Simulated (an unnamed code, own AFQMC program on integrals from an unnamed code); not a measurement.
**SiNH₅ (singlet): quantum Monte Carlo beside coupled cluster at distance N1–H4 along a hydrogen transfer = 1.230 Å, cc-pVDZ**

How near does AFQMC come to the top of the ladder for SiNH₅ (singlet)?

Program: unnamed code, Gaussian basis, and an in-house AFQMC program on its integrals; all values are calculated. Level of theory: cc-pVDZ, frozen cores. These are calculated values, not measurements.

Plan: PBE (unrestricted); CCSD(T) on RHF; r2SCAN (unrestricted); PBE0 (unrestricted); CCSDT(Q) on RHF; B3LYP (unrestricted); CCSD(T) on RHF; wB97M-V (unrestricted); B2PLYP (unrestricted); CCSD(T) on RHF; PBE (unrestricted); r2SCAN (unrestricted); PBE0 (unrestricted); B3LYP (unrestricted); wB97M-V (unrestricted); B2PLYP (unrestricted); Phaseless AFQMC, CISD trial on RHF; UHF; CCSD(T) on UHF; CCSDT(Q) on UHF; Phaseless AFQMC, CISD trial on UHF.

1 further run of the same task is left out (it didn't finish).

**1. The geometry**

The geometry derives from fragments relaxed apart (PBE0/def2-TZVP) and kept rigid, so it is no stationary point. A hydrogen atom is moved between rigid fragments.

7 atoms, charge 0, spin multiplicity 1.

Atoms are counted from 1 here; the program's logs count them from 0.

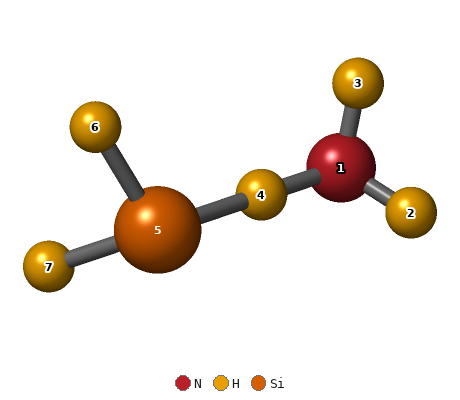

The structure; nitrogen red, hydrogen amber, silicon orange; atoms are numbered from 1 in the order of the file.

**2. PBE (unrestricted)**

in.yaml

```yaml
crystal:
  periodic: [false, false, false]
  atoms:
    - {symbol: N, position_ang: [-1.849104, 0.025300, -0.018825]}
    - {symbol: H, position_ang: [-2.146384, 0.993134, -0.018825]}
    - {symbol: H, position_ang: [-2.146383, -0.376999, 0.861435]}
    - {symbol: H, position_ang: [-0.619104, 0.025300, -0.018825]}
    - {symbol: Si, position_ang: [0.983896, 0.025300, -0.018825]}
    - {symbol: H, position_ang: [1.596076, -0.848984, 1.071187]}
    - {symbol: H, position_ang: [1.596076, -0.848984, -1.108837]}
basis:
  gaussian: {orbitals: cc-pVDZ}
magnetization: {spin_polarized: true, initial_magnetization: 0}
hamiltonian: {xc: {name: PBE}}
output: {orbitals: {seedname: orbitals}}
```

On the command line:

```
$ dft run in.yaml --threads 1 --pin off --events-out ev --progress --plain --max-ram 5632MiB --backend cpu
```

What it wrote, cut to the lines that bear on the results:

```text
Functional definition: PBE
  name "PBE"
  cite "Perdew, Burke & Ernzerhof, Phys. Rev. Lett. 77, 3865 (1996) doi:10.1103/PhysRevLett.77.3865"
  parent pbe
[...]
726 factors; their error is unknown
[...]
mean field -9439.47359811 eV, -346.8942564256 hartree, gradient 3.4e-6 eV, S^2 0.000000; 3 other end points of the search recorded, 0 dependent functions left out
reference -9439.47363210 eV, -346.8942576746 hartree; 13, 13 occupied and 44, 44 virtual orbitals, 726 factors
Total energy: -9439.47363210 eV, -346.8942576746 hartree
```

Wall time 2.5 s (1 thread of AMD EPYC 7R13 (Zen 3), shared host); peak memory 1.6 GiB.

From the report: ⟨S²⟩ of the determinant 0.000 (pure singlet: 0.00).

**3. CCSD(T) on RHF**

in.yaml: that of step 2 with these lines changed.

```diff
@@ -12,4 +12,3 @@
   gaussian: {orbitals: cc-pVDZ}
-magnetization: {spin_polarized: true, initial_magnetization: 0}
-hamiltonian: {xc: {name: PBE}}
-output: {orbitals: {seedname: orbitals}}
+magnetization: {spin_polarized: false}
+correlation: {method: ccsd_t, electrons: outside_noble_gas, hamiltonian_folder: ham}
```

On the command line:

```
$ dft run in.yaml --threads 1 --pin off --events-out ev --progress --plain --max-ram 16896MiB --backend cuda --devices 0, --max-vram 18GiB
```

What it wrote, cut to the lines that bear on the results:

```text
Functional definition: HF
  name "HF"
  cite "Fock, Z. Phys. 61, 126 (1930) doi:10.1007/BF01340294"
  parent pbe
[...]
534 factors; integrals over basis functions are off by at most 1.3e-3 eV
[...]
mean field -9418.94606416 eV, -346.1398834670 hartree, gradient 3.0e-6 eV, S^2 0.000000; 0 other end points of the search recorded, 0 dependent functions left out; unrestricted orbitals would lower it
[...]
reference -9418.94606416 eV, -346.1398834670 hartree; 7, 7 occupied and 44, 44 virtual orbitals, 534 factors
second order -8.12001002 eV of doubles, -0.00000000 eV of singles
cycle   1  -8.79931266 eV  change   -6.8e-1 eV  update   8.4e-2
[...]
cycle  12  -9.22965074 eV  change    1.3e-6 eV  update   9.0e-6
perturbative correction -0.28607862 eV, -0.0105131953 hartree
Total energy: -9428.46179352 eV, -346.4895800709 hartree
```

Wall time 5.5 s (1 × NVIDIA H100 80GB HBM3 with 1 thread of AMD EPYC 7R13 (Zen 3), shared host); peak host memory 1.6 GiB.

From the report: correlation -9.5157 eV; T1 0.017; largest double amplitude 0.13.

This run also writes the integrals to the folder ham.

**4. r2SCAN (unrestricted)**

in.yaml: that of step 3 with these lines changed.

```diff
@@ -12,3 +12,3 @@
   gaussian: {orbitals: cc-pVDZ}
-magnetization: {spin_polarized: false}
-correlation: {method: ccsd_t, electrons: outside_noble_gas, hamiltonian_folder: ham}
+magnetization: {spin_polarized: true, initial_magnetization: 0}
+hamiltonian: {xc: {name: r2SCAN}}
```

On the command line:

```
$ dft run in.yaml --threads 1 --pin off --events-out ev --progress --plain --max-ram 5632MiB --backend cpu
```

What it wrote, cut to the lines that bear on the results:

```text
Functional definition: r2SCAN
  name "r2SCAN"
  cite "Furness, Kaplan, Ning, Perdew & Sun, J. Phys. Chem. Lett. 11, 8208 (2020) doi:10.1021/acs.jpclett.0c02405"
  cite "Furness, Kaplan, Ning, Perdew & Sun, J. Phys. Chem. Lett. 11, 9248 (2020) doi:10.1021/acs.jpclett.0c03077"
  parent r2scan
[...]
726 factors; their error is unknown
[...]
mean field -9443.83279579 eV, -347.0544539855 hartree, gradient 1.1e-5 eV, S^2 0.294706; 4 other end points of the search recorded, 0 dependent functions left out
reference -9443.83280613 eV, -347.0544543655 hartree; 13, 13 occupied and 44, 44 virtual orbitals, 726 factors
Total energy: -9443.83280613 eV, -347.0544543655 hartree
```

Wall time 5.5 s (1 thread of AMD EPYC 7R13 (Zen 3), shared host); peak memory 1.6 GiB.

From the report: ⟨S²⟩ of the determinant 0.295 (pure singlet: 0.00).

**5. PBE0 (unrestricted)**

in.yaml: that of step 4 with these lines changed.

```diff
@@ -13,2 +13,3 @@
 magnetization: {spin_polarized: true, initial_magnetization: 0}
-hamiltonian: {xc: {name: r2SCAN}}
+hamiltonian: {xc: {name: PBE0}}
+output: {orbitals: {seedname: orbitals}}
```

Launched as before.

What it wrote, cut to the lines that bear on the results:

```text
Functional definition: PBE0
  name "PBE0"
  cite "Adamo & Barone, J. Chem. Phys. 110, 6158 (1999) doi:10.1063/1.478522"
  cite "Perdew, Burke & Ernzerhof, Phys. Rev. Lett. 77, 3865 (1996) doi:10.1103/PhysRevLett.77.3865"
  parent pbe
[...]
534 factors; integrals over basis functions are off by at most 1.3e-3 eV
[...]
mean field -9440.26472269 eV, -346.9233297177 hartree, gradient 2.9e-5 eV, S^2 0.252067; 3 other end points of the search recorded, 0 dependent functions left out
reference -9440.26474823 eV, -346.9233306560 hartree; 13, 13 occupied and 44, 44 virtual orbitals, 534 factors
Total energy: -9440.26474823 eV, -346.9233306560 hartree
```

Wall time 2.8 s (1 thread of AMD EPYC 7R13 (Zen 3), shared host); peak memory 1.6 GiB.

From the report: ⟨S²⟩ of the determinant 0.252 (pure singlet: 0.00).

**6. CCSDT(Q) on RHF**

in.yaml: that of step 5 with these lines changed.

```diff
@@ -12,4 +12,3 @@
   gaussian: {orbitals: cc-pVDZ}
-magnetization: {spin_polarized: true, initial_magnetization: 0}
-hamiltonian: {xc: {name: PBE0}}
-output: {orbitals: {seedname: orbitals}}
+magnetization: {spin_polarized: false}
+correlation: {method: ccsdt_q, electrons: outside_noble_gas}
```

On the command line:

```
$ dft run in.yaml --threads 1 --pin off --events-out ev --progress --plain --max-ram 16896MiB --backend cuda --devices 0, --max-vram 18GiB
```

What it wrote, cut to the lines that bear on the results:

```text
Functional definition: HF
  name "HF"
  cite "Fock, Z. Phys. 61, 126 (1930) doi:10.1007/BF01340294"
  parent pbe
[...]
1098 factors; integrals over basis functions are off by at most 1.8e-7 eV
[...]
mean field -9418.94610850 eV, -346.1398850962 hartree, gradient 3.1e-6 eV, S^2 0.000000; 0 other end points of the search recorded, 0 dependent functions left out; unrestricted orbitals would lower it
[...]
reference -9418.94610850 eV, -346.1398850962 hartree; 7, 7 occupied and 44, 44 virtual orbitals, 1098 factors
second order -8.12006000 eV of doubles, -0.00000000 eV of singles
cycle   1  -8.79930416 eV  change   -6.8e-1 eV  update   9.5e-2
[...]
cycle  22  -9.55452924 eV  change   -9.6e-7 eV  update   7.9e-7
perturbative correction -0.02667062 eV, -0.0009801271 hartree
Total energy: -9428.52730835 eV, -346.4919876967 hartree
```

Wall time 8 s (1 × NVIDIA H100 80GB HBM3 with 1 thread of AMD EPYC 7R13 (Zen 3), shared host); peak host memory 1.6 GiB.

From the report: correlation -9.5812 eV; T1 0.020; largest double amplitude 0.18.

**7. B3LYP (unrestricted)**

in.yaml: that of step 6 with these lines changed.

```diff
@@ -12,3 +12,3 @@
   gaussian: {orbitals: cc-pVDZ}
-magnetization: {spin_polarized: false}
-correlation: {method: ccsdt_q, electrons: outside_noble_gas}
+magnetization: {spin_polarized: true, initial_magnetization: 0}
+hamiltonian: {xc: {name: B3LYP}}
```

On the command line:

```
$ dft run in.yaml --threads 1 --pin off --events-out ev --progress --plain --max-ram 5632MiB --backend cpu
```

What it wrote, cut to the lines that bear on the results:

```text
Functional definition: B3LYP
  name "B3LYP"
  cite "Stephens, Devlin, Chabalowski & Frisch, J. Phys. Chem. 98, 11623 (1994) doi:10.1021/j100096a001"
  cite "Becke, Phys. Rev. A 38, 3098 (1988) doi:10.1103/PhysRevA.38.3098"
  cite "Lee, Yang & Parr, Phys. Rev. B 37, 785 (1988) doi:10.1103/PhysRevB.37.785"
  cite "Vosko, Wilk & Nusair, Can. J. Phys. 58, 1200 (1980) doi:10.1139/p80-159"
[...]
534 factors; integrals over basis functions are off by at most 1.3e-3 eV
[...]
mean field -9446.22035585 eV, -347.1421951995 hartree, gradient 2.4e-6 eV, S^2 0.052887; 3 other end points of the search recorded, 0 dependent functions left out
reference -9446.22059050 eV, -347.1422038224 hartree; 13, 13 occupied and 44, 44 virtual orbitals, 534 factors
Total energy: -9446.22059050 eV, -347.1422038224 hartree
```

Wall time 3.5 s (1 thread of AMD EPYC 7R13 (Zen 3), shared host); peak memory 1.6 GiB.

From the report: ⟨S²⟩ of the determinant 0.053 (pure singlet: 0.00).

**8. CCSD(T) on RHF**

in.yaml: that of step 7 with these lines changed.

```diff
@@ -11,4 +11,4 @@
 basis:
-  gaussian: {orbitals: cc-pVDZ}
-magnetization: {spin_polarized: true, initial_magnetization: 0}
-hamiltonian: {xc: {name: B3LYP}}
+  gaussian: {orbitals: def2-TZVPP}
+magnetization: {spin_polarized: false}
+correlation: {method: ccsd_t, electrons: outside_noble_gas}
```

On the command line:

```
$ dft run in.yaml --threads 1 --pin off --events-out ev --progress --plain --max-ram 16896MiB --backend cuda --devices 0, --max-vram 18GiB
```

What it wrote, cut to the lines that bear on the results:

```text
Functional definition: HF
  name "HF"
  cite "Fock, Z. Phys. 61, 126 (1930) doi:10.1007/BF01340294"
  parent pbe
[...]
818 factors; integrals over basis functions are off by at most 1.1e-3 eV
[...]
mean field -9419.81576710 eV, -346.1718444606 hartree, gradient 9.3e-7 eV, S^2 0.000000; 0 other end points of the search recorded, 0 dependent functions left out; unrestricted orbitals would lower it
[...]
reference -9419.81576710 eV, -346.1718444606 hartree; 7, 7 occupied and 130, 130 virtual orbitals, 818 factors
second order -10.07449118 eV of doubles, -0.00000000 eV of singles
cycle   1  -10.56899329 eV  change   -4.9e-1 eV  update   8.7e-2
[...]
cycle  14  -11.01434621 eV  change    5.0e-7 eV  update   7.5e-6
perturbative correction -0.45703299 eV, -0.0167956524 hartree
Total energy: -9431.28714630 eV, -346.5934098704 hartree
```

Run time: 4.2 s. Hardware: 1 × NVIDIA H100 80GB HBM3 with 1 thread of AMD EPYC 7R13 (Zen 3), shared host; peak host memory 1.6 GiB.

From the report: correlation -11.4714 eV; T1 0.018; largest double amplitude 0.12.

**9. wB97M-V (unrestricted)**

in.yaml: that of step 8 with these lines changed.

```diff
@@ -11,4 +11,5 @@
 basis:
-  gaussian: {orbitals: def2-TZVPP}
-magnetization: {spin_polarized: false}
-correlation: {method: ccsd_t, electrons: outside_noble_gas}
+  gaussian: {orbitals: cc-pVDZ}
+magnetization: {spin_polarized: true, initial_magnetization: 0}
+hamiltonian: {xc: {name: wB97M-V}}
+output: {orbitals: {seedname: orbitals}}
```

On the command line:

```
$ dft run in.yaml --threads 1 --pin off --events-out ev --progress --plain --max-ram 5632MiB --backend cpu
```

What it wrote, cut to the lines that bear on the results:

```text
Functional definition: wB97M-V
  name "wB97M-V"
  cite "Mardirossian & Head-Gordon, J. Chem. Phys. 144, 214110 (2016) doi:10.1063/1.4952647"
  cite "Becke, J. Chem. Phys. 107, 8554 (1997) doi:10.1063/1.475007"
  cite "Vydrov & Van Voorhis, J. Chem. Phys. 133, 244103 (2010) doi:10.1063/1.3521275"
  # Of w^i u^j: cxij and so on, Table III.
[...]
  gx(w, u) = 1 - cx + cx01*u + cx10*w
[...]
534 factors; integrals over basis functions are off by at most 1.3e-3 eV
193 factors; integrals over basis functions are off by at most 1.1e-5 eV
[...]
mean field -9443.67166436 eV, -347.0485325147 hartree, gradient 9.1e-6 eV, S^2 0.000000; 1 other end points of the search recorded, 0 dependent functions left out
reference -9443.67170146 eV, -347.0485338781 hartree; 13, 13 occupied and 44, 44 virtual orbitals, 534 factors
Total energy: -9443.67170146 eV, -347.0485338781 hartree
```

Wall time 7 s (1 thread of AMD EPYC 7R13 (Zen 3), shared host); peak memory 1.6 GiB.

From the report: ⟨S²⟩ of the determinant 0.000 (pure singlet: 0.00).

**10. B2PLYP (unrestricted)**

in.yaml: that of step 9 with these lines changed.

```diff
@@ -13,3 +13,3 @@
 magnetization: {spin_polarized: true, initial_magnetization: 0}
-hamiltonian: {xc: {name: wB97M-V}}
-output: {orbitals: {seedname: orbitals}}
+hamiltonian: {xc: {name: B2PLYP}}
+correlation: {electrons: outside_noble_gas}
```

Same command.

What it wrote, cut to the lines that bear on the results:

```text
Functional definition: B2PLYP
  name "B2PLYP"
  cite "Grimme, J. Chem. Phys. 124, 034108 (2006) doi:10.1063/1.2148954"
  cite "Becke, Phys. Rev. A 38, 3098 (1988) doi:10.1103/PhysRevA.38.3098"
  cite "Lee, Yang & Parr, Phys. Rev. B 37, 785 (1988) doi:10.1103/PhysRevB.37.785"
[...]
534 factors; integrals over basis functions are off by at most 1.3e-3 eV
[...]
mean field -9437.54564738 eV, -346.8234055431 hartree, gradient 2.8e-6 eV, S^2 0.419181; 5 other end points of the search recorded, 0 dependent functions left out
6 core orbitals not correlated: weight in the atoms' cores, before any rotation towards them, 1.000 or more for the frozen orbitals, at most 0.000 for the correlated occupied ones
reference -9437.54579582 eV, -346.8234109981 hartree; 7, 7 occupied and 44, 44 virtual orbitals, 534 factors
second order -9.57412510 eV of doubles, -0.00000000 eV of singles
Total energy: -9440.13080960 eV, -346.9184085023 hartree
```

Run time: 2.9 s. Hardware: 1 thread of AMD EPYC 7R13 (Zen 3), shared host; peak memory 1.6 GiB.

From the report: ⟨S²⟩ of the determinant 0.419 (pure singlet: 0.00).

**11. CCSD(T) on RHF**

in.yaml: that of step 10 with these lines changed.

```diff
@@ -11,5 +11,4 @@
 basis:
-  gaussian: {orbitals: cc-pVDZ}
-magnetization: {spin_polarized: true, initial_magnetization: 0}
-hamiltonian: {xc: {name: B2PLYP}}
-correlation: {electrons: outside_noble_gas}
+  gaussian: {orbitals: "def2-QZVPP.json"}
+magnetization: {spin_polarized: false}
+correlation: {method: ccsd_t, electrons: outside_noble_gas}
```

On the command line:

```
$ dft run in.yaml --threads 1 --pin off --events-out ev --progress --plain --max-ram 16896MiB --backend cuda --devices 0, --max-vram 18GiB
```

What it wrote, cut to the lines that bear on the results:

```text
Functional definition: HF
  name "HF"
  cite "Fock, Z. Phys. 61, 126 (1930) doi:10.1007/BF01340294"
  parent pbe
[...]
1629 factors; integrals over basis functions are off by at most 8.5e-4 eV
[...]
mean field -9420.13647359 eV, -346.1836302065 hartree, gradient 2.7e-6 eV, S^2 0.000000; 0 other end points of the search recorded, 0 dependent functions left out; unrestricted orbitals would lower it
[...]
reference -9420.13647359 eV, -346.1836302065 hartree; 7, 7 occupied and 264, 264 virtual orbitals, 1629 factors
second order -10.74721338 eV of doubles, -0.00000000 eV of singles
cycle   1  -11.08386292 eV  change   -3.4e-1 eV  update   8.8e-2
[...]
cycle  14  -11.53923439 eV  change   -5.1e-6 eV  update   8.6e-6
perturbative correction -0.50768805 eV, -0.0186571917 hartree
Total energy: -9432.18339602 eV, -346.6263464403 hartree
```

Wall time 8 s (1 × NVIDIA H100 80GB HBM3 with 1 thread of AMD EPYC 7R13 (Zen 3), shared host); peak host memory 1.6 GiB.

From the report: correlation -12.0469 eV; T1 0.018; largest double amplitude 0.11.

**12. PBE (unrestricted)**

in.yaml: that of step 11 with these lines changed.

```diff
@@ -11,4 +11,5 @@
 basis:
-  gaussian: {orbitals: "def2-QZVPP.json"}
-magnetization: {spin_polarized: false}
-correlation: {method: ccsd_t, electrons: outside_noble_gas}
+  gaussian: {orbitals: def2-TZVP}
+magnetization: {spin_polarized: true, initial_magnetization: 0}
+hamiltonian: {xc: {name: PBE}}
+output: {orbitals: {seedname: orbitals}}
```

On the command line:

```
$ dft run in.yaml --threads 1 --pin off --events-out ev --progress --plain --max-ram 5632MiB --backend cpu
```

What it wrote, cut to the lines that bear on the results:

```text
Functional definition: PBE
  name "PBE"
  cite "Perdew, Burke & Ernzerhof, Phys. Rev. Lett. 77, 3865 (1996) doi:10.1103/PhysRevLett.77.3865"
  parent pbe
[...]
627 factors; their error is unknown
[...]
mean field -9440.52914953 eV, -346.9330472246 hartree, gradient 2.5e-6 eV, S^2 0.000000; 2 other end points of the search recorded, 0 dependent functions left out
reference -9440.52918511 eV, -346.9330485321 hartree; 13, 13 occupied and 85, 85 virtual orbitals, 627 factors
Total energy: -9440.52918511 eV, -346.9330485321 hartree
```

Run time: 3.5 s. Hardware: 1 thread of AMD EPYC 7R13 (Zen 3), shared host; peak memory 1.6 GiB.

From the report: ⟨S²⟩ of the determinant 0.000 (pure singlet: 0.00).

**13. r2SCAN (unrestricted)**

in.yaml: that of step 12 with these lines changed.

```diff
@@ -13,3 +13,2 @@
 magnetization: {spin_polarized: true, initial_magnetization: 0}
-hamiltonian: {xc: {name: PBE}}
-output: {orbitals: {seedname: orbitals}}
+hamiltonian: {xc: {name: r2SCAN}}
```

The command is unchanged.

What it wrote, cut to the lines that bear on the results:

```text
Functional definition: r2SCAN
  name "r2SCAN"
  cite "Furness, Kaplan, Ning, Perdew & Sun, J. Phys. Chem. Lett. 11, 8208 (2020) doi:10.1021/acs.jpclett.0c02405"
  cite "Furness, Kaplan, Ning, Perdew & Sun, J. Phys. Chem. Lett. 11, 9248 (2020) doi:10.1021/acs.jpclett.0c03077"
  parent r2scan
[...]
627 factors; their error is unknown
[...]
mean field -9444.76979994 eV, -347.0888882528 hartree, gradient 2.8e-5 eV, S^2 0.302021; 3 other end points of the search recorded, 0 dependent functions left out
reference -9444.76981323 eV, -347.0888887414 hartree; 13, 13 occupied and 85, 85 virtual orbitals, 627 factors
Total energy: -9444.76981323 eV, -347.0888887414 hartree
```

It took 7.5 s on 1 thread of AMD EPYC 7R13 (Zen 3), shared host; peak memory 1.6 GiB.

From the report: ⟨S²⟩ of the determinant 0.302 (pure singlet: 0.00).

**14. PBE0 (unrestricted)**

in.yaml: that of step 13 with these lines changed.

```diff
@@ -13,2 +13,3 @@
 magnetization: {spin_polarized: true, initial_magnetization: 0}
-hamiltonian: {xc: {name: r2SCAN}}
+hamiltonian: {xc: {name: PBE0}}
+output: {orbitals: {seedname: orbitals}}
```

Same command.

What it wrote, cut to the lines that bear on the results:

```text
Functional definition: PBE0
  name "PBE0"
  cite "Adamo & Barone, J. Chem. Phys. 110, 6158 (1999) doi:10.1063/1.478522"
  cite "Perdew, Burke & Ernzerhof, Phys. Rev. Lett. 77, 3865 (1996) doi:10.1103/PhysRevLett.77.3865"
  parent pbe
[...]
643 factors; their error is unknown
[...]
mean field -9441.18619268 eV, -346.9571931153 hartree, gradient 9.2e-6 eV, S^2 0.239941; 3 other end points of the search recorded, 0 dependent functions left out
reference -9441.18622006 eV, -346.9571941214 hartree; 13, 13 occupied and 85, 85 virtual orbitals, 643 factors
Total energy: -9441.18622006 eV, -346.9571941214 hartree
```

It took 5 s on 1 thread of AMD EPYC 7R13 (Zen 3), shared host; peak memory 1.6 GiB.

From the report: ⟨S²⟩ of the determinant 0.240 (pure singlet: 0.00).

**15. B3LYP (unrestricted)**

in.yaml: that of step 14 with these lines changed.

```diff
@@ -13,3 +13,2 @@
 magnetization: {spin_polarized: true, initial_magnetization: 0}
-hamiltonian: {xc: {name: PBE0}}
-output: {orbitals: {seedname: orbitals}}
+hamiltonian: {xc: {name: B3LYP}}
```

The command is unchanged.

What it wrote, cut to the lines that bear on the results:

```text
Functional definition: B3LYP
  name "B3LYP"
  cite "Stephens, Devlin, Chabalowski & Frisch, J. Phys. Chem. 98, 11623 (1994) doi:10.1021/j100096a001"
  cite "Becke, Phys. Rev. A 38, 3098 (1988) doi:10.1103/PhysRevA.38.3098"
  cite "Lee, Yang & Parr, Phys. Rev. B 37, 785 (1988) doi:10.1103/PhysRevB.37.785"
  cite "Vosko, Wilk & Nusair, Can. J. Phys. 58, 1200 (1980) doi:10.1139/p80-159"
[...]
636 factors; their error is unknown
[...]
mean field -9447.31901337 eV, -347.1825701185 hartree, gradient 2.5e-6 eV, S^2 0.022138; 3 other end points of the search recorded, 0 dependent functions left out
reference -9447.31924411 eV, -347.1825785980 hartree; 13, 13 occupied and 85, 85 virtual orbitals, 636 factors
Total energy: -9447.31924411 eV, -347.1825785980 hartree
```

Run time: 7 s. Hardware: 1 thread of AMD EPYC 7R13 (Zen 3), shared host; peak memory 1.6 GiB.

From the report: ⟨S²⟩ of the determinant 0.022 (pure singlet: 0.00).

(Part 1 of 2 ends here.)
